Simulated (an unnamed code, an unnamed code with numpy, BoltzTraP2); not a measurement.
# ZnCdSeS: band edges, effective masses and transport, part 2 of 3

How do electrons and holes move in ZnCdSeS? Find the band edges, their curvature and the transport coefficients against doping.

unnamed code; DFT PBEsol, scalar-relativistic, plane waves, PAW.

So far, gap on the ground-state mesh (eV): step 2 (a first look on a coarse mesh) 0.471; step 3 (relaxing cell and atoms, k-mesh 12×12×6, smearing width 0.02 eV) 0.593. The relaxed cell has a = 4.011, c = 6.722 Å (conventional setting).

### 4. Tighter thresholds

The runs that follow take small differences, which need a base closer to rest than an ordinary relaxation gives.

Contents of input.yaml:

```yaml
crystal:
  lattice:
    - [4.010871083, -2.819e-07, 0.0]
    - [-2.0054352974, 3.4735163901, 0.0]
    - [0.0, 0.0, 6.7221720113]
  atoms:
    - { symbol: Zn, position: [0.3333333333, 0.6666666667, 0.9893637334] }
    - { symbol: Cd, position: [0.0, 0.0, 0.5190095205] }
    - { symbol: Se, position: [0.3333333333, 0.6666666667, 0.3516925404] }
    - { symbol: S, position: [0.0, 0.0, 0.8919342056] }
kpoints:
  mp_grid: { grid: [12, 12, 6] }
hamiltonian:
  xc: pbesol
scf:
  occupations: { method: fixed }
output:
  forces: true
  stress: true
  eigenvalues: true
relax:
  adjacent_minimum: "off"
  f_tol: 0.001
  max_steps: 60
  cell: { stress_tol: 0.01 }
```

Command:

```console
dft run input.yaml --threads 2 --pin off --max-ram 5120MiB --backend cpu --events-out ev --progress --plain --runs-dir out
```

Numbers of over 12 decimals in the logs are rounded to 6 here.

The log of the run:

```text
[...]
Crystal: 4 atoms, lattice volume = 93.652 Å³
Basis set: ecut = 420 eV, 1835 PW (Γ), exchange–correlation on 54×54×90 points (8 copies of the dense FFT grid, shifted against one another)
Bands: 33, of which v1, the nominal top of the filled ones, is band 27 counted from 1 (26 counted from 0)
Symmetry: 6 space group operations
[...]
k-points: 100 of 864 (time reversal used)
[...]
--- Relaxed structure (3 steps of the walk, 3 accepted, 1 SCFs on fresh bases) ---
[...]
cell:  # Å, volume = 93.6533 Å³
    - [4.010864, -2.818806938692306e-7, 0]
    - [-2.005432, 3.473510, 0]
    - [0, 0, 6.722278]
  atoms:
    - { symbol: Zn, position: [0.333333, 0.666667, 0.989421] }
    - { symbol: Cd, position: [0, -2.775557561562891e-17, 0.519015] }
    - { symbol: Se, position: [0.333333, 0.666667, 0.351669] }
    - { symbol: S, position: [0, -2.7755575615628904e-17, 0.891896] }
[key lines of the parts left out:]
SCF converged after 8 iterations
Free energy (F): -17776.525815 eV
Fermi energy:    7.332745 eV
P = ⅓ Tr σ = 0.0005 GPa (0.005 kbar)
```

Run time: 26 s. Hardware: 2 threads of Intel Xeon 6975P-C (Granite Rapids), shared host; peak memory 0.61 GiB; 51 s of CPU time.

Little changed from the start: no atom moved by 0.005 Å and no cell edge by 0.1 %.

This step gave:

* pressure: 4.92e-4 GPa
* gap on the ground-state mesh: 0.5936 eV
* direct gap on the ground-state mesh: 0.5936 eV

### 5. Band mesh and path

Transport needs the bands over the whole zone. They are solved at fixed density on 18×18×10 points, with empty bands.

Contents of input.yaml:

```yaml
crystal:
  lattice:
    - [4.0108638717, -2.819e-07, 0.0]
    - [-2.0054316917, 3.473510145, 0.0]
    - [0.0, 0.0, 6.7222779546]
  atoms:
    - { symbol: Zn, position: [0.3333333333, 0.6666666667, 0.989420726] }
    - { symbol: Cd, position: [0.0, 0.0, 0.5190145799] }
    - { symbol: Se, position: [0.3333333333, 0.6666666667, 0.3516685975] }
    - { symbol: S, position: [0.0, 0.0, 0.8918960966] }
kpoints:
  mp_grid: { grid: [12, 12, 6] }
  band_path:
    path:
      - [[0.0, 0.0, 0.0], [0.5, 0.0, 0.0], [0.33333333, 0.33333333, 0.0], [0.0, 0.0, 0.0], [0.0, 0.0, 0.5], [0.5, 0.0, 0.5], [0.33333333, 0.33333333, 0.5], [0.0, 0.0, 0.5]]
      - [[0.5, 0.0, 0.5], [0.5, 0.0, 0.0]]
      - [[0.33333333, 0.33333333, 0.5], [0.33333333, 0.33333333, 0.0]]
    npoints: 8
hamiltonian:
  xc: pbesol
scf:
  occupations: { method: gaussian, width: 0.01 }
  n_extra_bands: 10
output:
  eigenvalues: true
  boltztrap: { nscf_kmesh: [18, 18, 10] }
checkpoint:
  read: start.run
  write: ck
  compress: false
  write_wavefunctions: false
  write_every: 100000
```

The log of the run:

```text
Warning: checkpoint.read: basis.xc_grid differs: saved 2, current 1 (points along each axis for each point of the dense box; where the key is left out runs that use forces, runs that use the stress, dielectric runs by a finite field, finite-displacement phonons, runs of phonons.displacement_patterns under a GGA or a meta-GGA, phonons by method: dfpt, dielectric runs by the response, runs on support functions, runs on [...]
[...]
Crystal: 4 atoms, lattice volume = 93.653 Å³
Basis set: ecut = 420 eV, 1835 PW (Γ)
Bands: 37, of which v1, the nominal top of the filled ones, is band 27 counted from 1 (26 counted from 0)
Symmetry: 6 space group operations
[...]
k-points: 100 of 864 (time reversal used)
[...]
SCF iter   3: F=-17776.525842 eV  HF=-17776.525842 eV  |F-HF|=1.82e-11  |Δ(HF+E_count)|=  3.64e-12  Δρ=3.29e-7  dr2=4.16e-11  ethr=1.00e-12  ⟨swp⟩=1.0  Hψ=8389  notcnv=0
SCF 1 converged in 3 iterations: F = -17776.525842 eV  dr2 = 4.16e-11
[...]
NSCF: frozen V_eff on 75 k-points
[...]
SCF converged after 3 iterations
Free energy (F): -17776.525842 eV
[...]
Internal energy: -17776.525842 eV  (E = F + TS)
E sigma→0 (E₀):  -17776.525842 eV
Fermi energy:    7.629581 eV
[...]
--- Band table (eV; the first three rows and the last of 100) ---
  k-point 0: bands = [... 23 lower, 5.8121, 6.6882, 7.3327, 7.3327, 7.9263, 9.7841, 12.8409, 12.8409, ... 6 higher]
  k-point 1: bands = [... 23 lower, 5.8383, 6.0465, 7.2947, 7.2947, 8.4541, 9.8649, 12.7940, 12.8676, ... 6 higher]
  k-point 2: bands = [... 23 lower, 5.8948, 5.8948, 7.2148, 7.2148, 9.0342, 10.1304, 12.3717, 12.9355, ... 6 higher]
  k-point 99: bands = [... 23 lower, 3.7148, 4.6441, 5.5320, 5.7215, 10.7912, 10.8785, 12.2448, 12.7585, ... 6 higher]
```

The job ended after 22 s (2 threads; peak memory 0.83 GiB).

The electronic bands at the labelled points (eV, zero at the Fermi level of the run; v1 is the highest filled band, c1 the lowest empty one):

| point | v4 | v3 | v2 | v1 | c1 | c2 | c3 | c4 |
| --- | --- | --- | --- | --- | --- | --- | --- | --- |
| Γ | -1.82 | -0.94 | -0.30 | -0.30 | 0.30 | 2.15 | 5.21 | 5.21 |
| M | -3.76 | -2.94 | -2.32 | -1.17 | 2.41 | 3.10 | 4.06 | 5.86 |
| K | -4.30 | -3.04 | -2.71 | -2.42 | 3.21 | 4.27 | 4.58 | 6.21 |
| Γ | -1.82 | -0.94 | -0.30 | -0.30 | 0.30 | 2.15 | 5.21 | 5.21 |
| A | -1.70 | -1.70 | -0.46 | -0.46 | 1.58 | 2.71 | 4.56 | 5.35 |
| L | -2.72 | -2.39 | -2.19 | -1.51 | 2.11 | 2.46 | 3.74 | 4.83 |
| H | -3.92 | -2.98 | -2.10 | -1.91 | 3.16 | 3.25 | 4.62 | 5.13 |
| A | -1.70 | -1.70 | -0.46 | -0.46 | 1.58 | 2.71 | 4.56 | 5.35 |
| jump to L | -2.72 | -2.39 | -2.19 | -1.51 | 2.11 | 2.46 | 3.74 | 4.83 |
| M | -3.76 | -2.94 | -2.32 | -1.17 | 2.41 | 3.10 | 4.06 | 5.86 |
| jump to H | -3.92 | -2.98 | -2.10 | -1.91 | 3.16 | 3.25 | 4.62 | 5.13 |
| K | -4.30 | -3.04 | -2.71 | -2.42 | 3.21 | 4.27 | 4.58 | 6.21 |

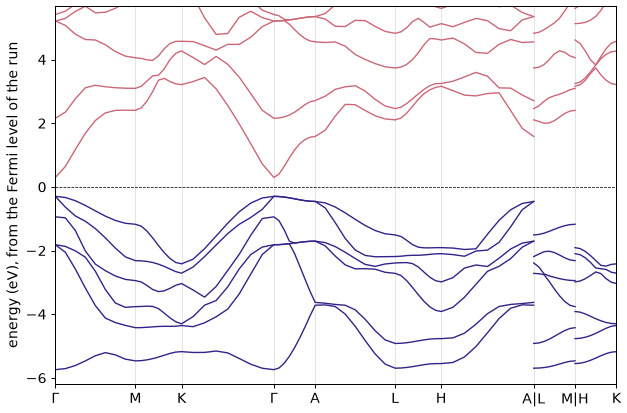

Electronic bands along the path; lines of filled and empty bands in two colours.

The path shows a direct gap of 0.59 eV (valence top at Γ, conduction bottom at Γ).

### 6. Effective masses

Central differences along 13 directions give the curvature at each extremum. Two step lengths are used, which the caption names.

input.yaml, the sections that differ from step 5:

```yaml
kpoints:
  mp_grid: { grid: [12, 12, 6] }
output:
  eigenvalues: true
  eigenstates:
    kpoints:
      - [0.0, 0.0, 0.0]
      - [0.00510679, -0.002553395, 0.0]
      - [0.0, 0.00442261, 0.0]
      - [0.0, 0.0, 0.00855907]
      - [0.003611046, 0.001321735, 0.0]
      - [0.003611046, -0.004932781, 0.0]
      - [0.003611046, -0.001805523, 0.006052177]
      - [0.003611046, -0.001805523, -0.006052177]
      [... 98 more points cut here ...]
# crystal, hamiltonian, scf, checkpoint: as in step 5
```

The log of the run:

```text
[...]
Crystal: 4 atoms, lattice volume = 93.653 Å³
Basis set: ecut = 420 eV, 1835 PW (Γ)
Bands: 37, of which v1, the nominal top of the filled ones, is band 27 counted from 1 (26 counted from 0)
Symmetry: 6 space group operations
[...]
k-points: 100 of 864 (time reversal used)
[...]
SCF iter   3: F=-17776.525842 eV  HF=-17776.525842 eV  |F-HF|=1.82e-11  |Δ(HF+E_count)|=  3.64e-12  Δρ=3.29e-7  dr2=4.16e-11  ethr=1.00e-12  ⟨swp⟩=1.0  Hψ=8389  notcnv=0
SCF 1 converged in 3 iterations: F = -17776.525842 eV  dr2 = 4.16e-11
[...]
SCF converged after 3 iterations
Free energy (F): -17776.525842 eV
[...]
Internal energy: -17776.525842 eV  (E = F + TS)
E sigma→0 (E₀):  -17776.525842 eV
Fermi energy:    7.629581 eV
[...]
--- Band table (eV; the first three rows and the last of 100) ---
  k-point 0: bands = [... 23 lower, 5.8121, 6.6882, 7.3327, 7.3327, 7.9263, 9.7841, 12.8409, 12.8409, ... 6 higher]
  k-point 1: bands = [... 23 lower, 5.8383, 6.0465, 7.2947, 7.2947, 8.4541, 9.8649, 12.7940, 12.8676, ... 6 higher]
  k-point 2: bands = [... 23 lower, 5.8948, 5.8948, 7.2148, 7.2148, 9.0342, 10.1304, 12.3717, 12.9355, ... 6 higher]
  k-point 99: bands = [... 23 lower, 3.7148, 4.6441, 5.5320, 5.7215, 10.7912, 10.8785, 12.2448, 12.7585, ... 6 higher]
```

Run time: 11 s. Hardware: 2 threads; peak memory 0.59 GiB; 21 s of CPU time.

Numbers from this step:

```yaml
gap: 0.5936 eV
least_direct_gap_at_the_extrema: 0.5936 eV
```

Principal masses from central differences at 0.008 and 0.03 1/Å; none where several bands meet, where no mass tensor could be fitted or where the gap at the point is too small for a parabola. Band extrema:

| band | point | k1 | k2 | k3 | valleys in the zone | degeneracy | E - E_VBM (eV) | direct gap there (eV) | m1 (m_e) | m2 (m_e) | m3 (m_e) | DOS mass of one valley (m_e) | conductivity mass (m_e) | non-parabolicity (1/eV) |
| --- | --- | --- | --- | --- | --- | --- | --- | --- | --- | --- | --- | --- | --- | --- |
| conduction | Γ | 0 | 0 | 0 | 1 | 1 | 0.5936 | 0.5936 | 0.091 | 0.091 | 0.109 | 0.0967 | 0.0963 | 1.3 |
| valence | Γ | 0 | 0 | 0 | 1 | 2 | 0 | 0.5936 | - | - | - | - | - | - |

Cartesian directions of the cell. Directional masses, by row:

| band | point | branch from the edge | offset from the edge (eV) | m along 100 (m_e) | m along 010 (m_e) | m along 001 (m_e) | m along 110 (m_e) | m along 101 (m_e) | m along 011 (m_e) | m along 111 (m_e) |
| --- | --- | --- | --- | --- | --- | --- | --- | --- | --- | --- |
| conduction | Γ | 1 | 0 | 0.091 | 0.091 | 0.109 | 0.091 | 0.0993 | 0.0993 | 0.0963 |
| valence | Γ | 1 | 0 | 1.33 | 1.34 | 2.26 | 1.34 | 1.68 | 1.7 | 1.53 |
| valence | Γ | 2 | 0 | 0.0895 | 0.0895 | 2.26 | 0.0895 | 0.172 | 0.172 | 0.132 |

Band alignment, in eV, zero at the valence-band maximum:

|  | energy (eV) |
| --- | --- |
| conduction Γ | 0.59 |
| valence Γ | 0.00 |
| valence Γ | 0.00 |

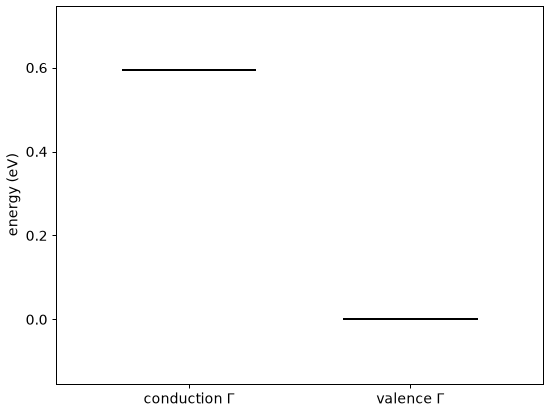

Band alignment.

The refined gap is 0.594 eV, within a few meV of the value on the ground-state mesh.

### 7. Boltzmann transport at constant relaxation time

The bands are interpolated by star functions and summed on a fine mesh. With rigid bands and one relaxation time τ, the Seebeck coefficient is free of τ and the conductivities scale with it.

This step: DFT PBEsol, scalar-relativistic, plane waves, PAW (unnamed code with numpy post-processing).

Numbers from this step:

```
hole density-of-states mass at 300 K     : 1.72 m_e, all valleys
electron density-of-states mass at 300 K : 0.107 m_e, all valleys; rough where light
gap used                                 : 0.5936 eV
```

Rigid bands, constant relaxation time; rows that the mesh does not resolve are left out; y agrees with x. Transport, by row, the first 40 of 42 rows:

| T (K) | doping (cm^-3, + holes) | mu - E_VBM (eV) | S x (uV/K) | S z (uV/K) | sigma/tau x (1/(Ω m s)) | sigma/tau z (1/(Ω m s)) | kappa_e/tau x (W/(m K s)) | kappa_e/tau z (W/(m K s)) | S² sigma/tau x (W/(m K² s)) | S² sigma/tau z (W/(m K² s)) | R_H, B along z (cm³/C) | Lorenz number (1e-8 V²/K²) | conductivity mass (m_e) | minority/majority carriers | mean S with tau ~ 1/DOS (uV/K) |
| --- | --- | --- | --- | --- | --- | --- | --- | --- | --- | --- | --- | --- | --- | --- | --- |
| 300 | -1.00e21 | 1.882 | -11.5 | -5.1 | 6.01e19 | 4.94e19 | 4.41e14 | 3.59e14 | 7.98e9 | 1.29e9 | -0.00634 | 2.44 | 0.498 | 1.40e-33 | 5.8 |
| 300 | -3.00e20 | 1.398 | -14.5 | -13.4 | 2.69e19 | 2.68e19 | 1.96e14 | 1.96e14 | 5.69e9 | 4.79e9 | -0.0209 | 2.43 | 0.314 | 6.20e-25 | 0.9 |
| 300 | -1.00e20 | 1.081 | -22.7 | -23.7 | 1.26e19 | 1.26e19 | 9.10e13 | 9.23e13 | 6.47e9 | 7.09e9 | -0.0627 | 2.42 | 0.224 | 3.90e-19 | -2.6 |
| 300 | -3.00e19 | 0.856 | -40.7 | -41.4 | 5.11e18 | 4.97e18 | 3.62e13 | 3.50e13 | 8.45e9 | 8.51e9 | -0.209 | 2.35 | 0.167 | 7.90e-15 | -15.4 |
| 300 | 1.00e17 | 0.164 | 766.7 | 751.3 | 3.78e15 | 1.09e15 | 2.18e10 | 5.30e9 | 2.22e9 | 6.16e8 | 181 | 1.88 | 0.976 | 5.30e-7 | 714.5 |
| 300 | 1.00e18 | 0.1043 | 568.4 | 553 | 3.78e16 | 1.09e16 | 2.18e11 | 5.28e10 | 1.22e10 | 3.34e9 | 18.1 | 1.88 | 0.976 | 5.30e-9 | 517.1 |
| 300 | 3.00e18 | 0.0756 | 474 | 458.6 | 1.14e17 | 3.27e16 | 6.56e11 | 1.58e11 | 2.55e10 | 6.88e9 | 6.01 | 1.89 | 0.976 | 5.80e-10 | 422.8 |
| 300 | 1.00e19 | 0.0434 | 371.2 | 355.8 | 3.79e17 | 1.09e17 | 2.20e12 | 5.28e11 | 5.22e10 | 1.38e10 | 1.79 | 1.9 | 0.976 | 5.00e-11 | 320.4 |
| 300 | 3.00e19 | 0.0119 | 279.2 | 263.5 | 1.14e18 | 3.23e17 | 6.69e12 | 1.59e12 | 8.87e10 | 2.24e10 | 0.588 | 1.92 | 0.976 | 4.90e-12 | 229.4 |
| 300 | 1.00e20 | -0.0297 | 184.6 | 167.4 | 3.79e18 | 1.04e18 | 2.33e13 | 5.33e12 | 1.29e11 | 2.92e10 | 0.168 | 2.01 | 0.98 | 3.00e-13 | 137.5 |
| 300 | 3.00e20 | -0.0851 | 113.6 | 90.2 | 1.13e19 | 2.80e18 | 7.42e13 | 1.55e13 | 1.46e11 | 2.28e10 | 0.0503 | 2.15 | 1 | 1.20e-14 | 71.2 |
| 300 | 1.00e21 | -0.1893 | 58.1 | 29.2 | 3.68e19 | 6.11e18 | 2.46e14 | 4.08e13 | 1.24e11 | 5.19e9 | 0.0122 | 2.23 | 1.06 | 6.20e-17 | 42.6 |
| 600 | -3.00e20 | 1.391 | -28.9 | -26.7 | 2.67e19 | 2.66e19 | 3.89e14 | 3.81e14 | 2.23e10 | 1.89e10 | -0.021 | 2.41 | 0.317 | 1.20e-12 | 0.9 |
| 600 | -1.00e20 | 1.072 | -44.7 | -45.6 | 1.24e19 | 1.24e19 | 1.76e14 | 1.75e14 | 2.47e10 | 2.59e10 | -0.0634 | 2.36 | 0.227 | 1.70e-9 | -9.3 |
| 600 | -3.00e19 | 0.8429 | -79.1 | -81.8 | 4.93e18 | 4.80e18 | 6.57e13 | 6.43e13 | 3.08e10 | 3.21e10 | -0.212 | 2.23 | 0.173 | 4.70e-7 | -31.3 |
| 600 | -1.00e19 | 0.711 | -133.3 | -136.4 | 1.94e18 | 1.84e18 | 2.37e13 | 2.29e13 | 3.44e10 | 3.42e10 | -0.638 | 2.05 | 0.148 | 1.80e-5 | -64.2 |
| 600 | -3.00e18 | 0.6145 | -215.8 | -218.9 | 6.34e17 | 5.95e17 | 7.31e12 | 6.97e12 | 2.95e10 | 2.85e10 | -2.13 | 1.93 | 0.136 | 3.90e-4 | -141.2 |
| 600 | -1.00e18 | 0.5469 | -302 | -305.7 | 2.19e17 | 2.04e17 | 2.63e12 | 2.37e12 | 2.00e10 | 1.91e10 | -6.35 | 1.98 | 0.132 | 0.0043 | -227.6 |
| 600 | -1.00e17 | 0.4383 | -412.1 | -459.7 | 3.12e16 | 2.82e16 | 1.88e12 | 6.76e11 | 5.30e9 | 5.96e9 | -42.5 | 8.16 | - | 0.26 | -396.4 |
| 600 | 1.00e17 | 0.3688 | -31.1 | -394.7 | 1.30e16 | 8.58e15 | 3.89e12 | 1.29e12 | 12500000 | 1.34e9 | -49.3 | 43.8 | - | 0.26 | -504.6 |
| 600 | 1.00e18 | 0.2652 | 623.2 | 488.4 | 3.86e16 | 9.89e15 | 1.69e12 | 1.13e12 | 1.50e10 | 2.36e9 | 13.2 | 8.61 | 0.975 | 0.0048 | -336.3 |
| 600 | 3.00e18 | 0.2084 | 563.9 | 517.3 | 1.12e17 | 2.69e16 | 1.67e12 | 6.01e11 | 3.58e10 | 7.19e9 | 4.97 | 2.61 | 1.01 | 5.40e-4 | 213.6 |
| 600 | 1.00e19 | 0.1455 | 464.6 | 429.6 | 3.74e17 | 8.82e16 | 4.25e12 | 8.33e11 | 8.06e10 | 1.63e10 | 1.51 | 1.86 | 1.01 | 4.80e-5 | 376.6 |
| 600 | 3.00e19 | 0.0867 | 371.3 | 337 | 1.12e18 | 2.62e17 | 1.24e13 | 2.19e12 | 1.54e11 | 2.98e10 | 0.499 | 1.8 | 1.01 | 5.10e-6 | 313.7 |
| 600 | 1.00e20 | 0.0175 | 271 | 235.7 | 3.72e18 | 8.46e17 | 4.16e13 | 7.15e12 | 2.73e11 | 4.70e10 | 0.146 | 1.82 | 1.02 | 4.00e-7 | 219 |
| 600 | 3.00e20 | -0.0582 | 185 | 147.6 | 1.11e19 | 2.31e18 | 1.26e14 | 2.12e13 | 3.80e11 | 5.03e10 | 0.0457 | 1.86 | 1.04 | 3.10e-8 | 139.6 |
| 600 | 1.00e21 | -0.1799 | 101.5 | 67.3 | 3.60e19 | 5.67e18 | 4.25e14 | 6.65e13 | 3.71e11 | 2.57e10 | 0.0117 | 1.96 | 1.09 | 8.80e-10 | 77.5 |
| 900 | -3.00e20 | 1.38 | -43.5 | -39.7 | 2.64e19 | 2.61e19 | 5.70e14 | 5.46e14 | 4.99e10 | 4.12e10 | -0.0212 | 2.37 | 0.321 | 2.00e-8 | 0.6 |
| 900 | -1.00e20 | 1.058 | -67.2 | -67.9 | 1.21e19 | 1.21e19 | 2.50e14 | 2.46e14 | 5.45e10 | 5.60e10 | -0.0642 | 2.29 | 0.233 | 3.90e-6 | -17.5 |
| 900 | -3.00e19 | 0.8206 | -115.1 | -118.3 | 4.68e18 | 4.58e18 | 8.94e13 | 8.73e13 | 6.20e10 | 6.40e10 | -0.216 | 2.12 | 0.182 | 2.70e-4 | -52.4 |
| 900 | -1.00e19 | 0.6759 | -180.3 | -184.9 | 1.79e18 | 1.72e18 | 3.39e13 | 3.12e13 | 5.82e10 | 5.87e10 | -0.645 | 2.08 | 0.16 | 0.0053 | -105.4 |
| 900 | -3.00e18 | 0.563 | -251.9 | -267.5 | 6.19e17 | 5.83e17 | 1.95e13 | 1.18e13 | 3.93e10 | 4.17e10 | -1.95 | 3.1 | - | 0.071 | -188.7 |
| 900 | -1.00e18 | 0.4982 | -260.8 | -317.3 | 3.13e17 | 2.83e17 | 2.46e13 | 8.64e12 | 2.13e10 | 2.85e10 | -3.66 | 7.08 | - | 0.34 | -248.6 |
| 900 | -1.00e17 | 0.4599 | -209 | -334.1 | 2.17e17 | 1.83e17 | 3.24e13 | 9.16e12 | 9.49e9 | 2.04e10 | -4.64 | 13.3 | - | 0.9 | -286 |
| 900 | 1.00e17 | 0.4512 | -186.3 | -334.7 | 2.02e17 | 1.66e17 | 3.44e13 | 9.52e12 | 7.02e9 | 1.86e10 | -4.74 | 15.3 | - | 0.9 | -294.7 |
| 900 | 1.00e18 | 0.4144 | -36.5 | -312.2 | 1.62e17 | 1.12e17 | 4.19e13 | 1.20e13 | 2.16e8 | 1.09e10 | -4.05 | 24.4 | - | 0.35 | -329.9 |
| 900 | 3.00e18 | 0.3563 | 284 | -134.8 | 1.70e17 | 7.21e16 | 4.07e13 | 1.70e13 | 1.37e10 | 1.31e9 | -0.232 | 26.5 | - | 0.08 | -373 |
| 900 | 1.00e19 | 0.2683 | 466.9 | 289.1 | 3.84e17 | 8.88e16 | 2.27e13 | 1.41e13 | 8.37e10 | 7.42e9 | 1.07 | 7.72 | 0.995 | 0.0084 | -294 |
| 900 | 3.00e19 | 0.1821 | 414.8 | 357.5 | 1.10e18 | 2.21e17 | 2.25e13 | 7.93e12 | 1.89e11 | 2.82e10 | 0.434 | 2.43 | 1.05 | 9.30e-4 | 88.2 |
| 900 | 1.00e20 | 0.0833 | 317.6 | 277.9 | 3.64e18 | 7.02e17 | 5.69e13 | 1.07e13 | 3.67e11 | 5.43e10 | 0.131 | 1.73 | 1.06 | 7.80e-5 | 238.5 |

Mean of the diagonal. Table of Seebeck coefficient by p-type doping:

| p-type doping (cm^-3) | 300 K (μV/K) | 600 K (μV/K) | 900 K (μV/K) |
| --- | --- | --- | --- |
| 1.0e17 | 762 | -152 | -236 |
| 1.0e18 | 563 | 578 | -128 |
| 3.0e18 | 469 | 548 | 144 |
| 1.0e19 | 366 | 453 | 408 |
| 3.0e19 | 274 | 360 | 396 |
| 1.0e20 | 179 | 259 | 304 |
| 3.0e20 | 106 | 172 | 215 |
| 1.0e21 | 48.4 | 90.1 | 124 |

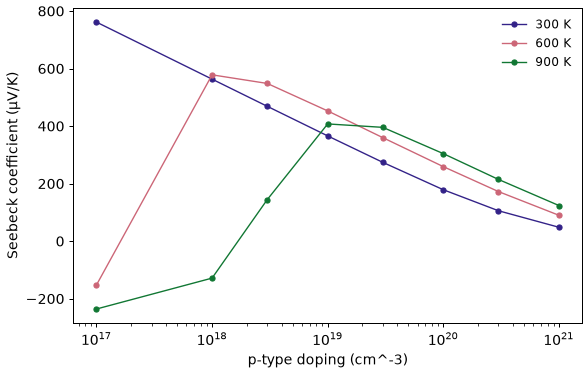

Seebeck coefficient, plotted against p-type doping.

Density of states against energy, zero at the valence-band maximum; read off at these points:

| energy (eV) | density of states (states/eV/cell) |
| --- | --- |
| -1.50 | 3.33 |
| -1.25 | 2.37 |
| -1.00 | 2.17 |
| -0.75 | 1.59 |
| -0.50 | 1.12 |
| -0.25 | 0.850 |
| 0.00 | 0.045 |
| 0.25 | 0 |
| 0.50 | 0 |
| 0.75 | 0.0120 |
| 1.00 | 0.035 |
| 1.25 | 0.0615 |
| 1.50 | 0.106 |
| 1.75 | 0.166 |
| 2.00 | 0.268 |

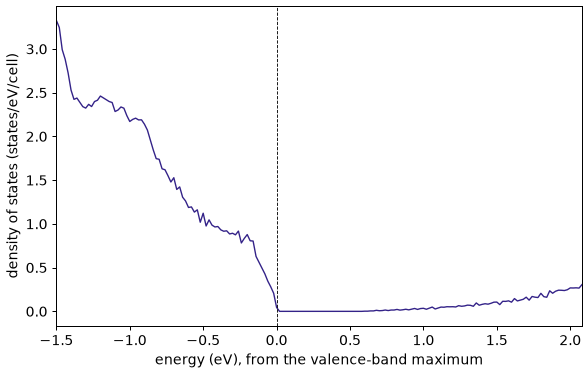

Density of states, plotted against energy.

The hot, lightly doped rows show conduction by both carriers. Its onset is set by the gap, which a semilocal level does not get right.

Settings: bands on 18×18×10 points, 1872 star functions (5 a point), sums on 99×99×50; no shift of the gap.

The thermal density-of-states mass of electrons, 0.11 mₑ, agrees with 0.097 mₑ from the curvature and the valley count.

[end of part 2 of 3]

[Launcher and loader lines and one remark on files are left out of these logs.]

[Logs are printed without paths, hosts, clocks, repeated set-up lines and the standing remarks that a program may print on its own settings, such as how far it seeks lower states.]

[Hosts, paths, dates, database ids (printed as entryN), source tags and the programs' standing remarks are cut or masked in the printed files.]
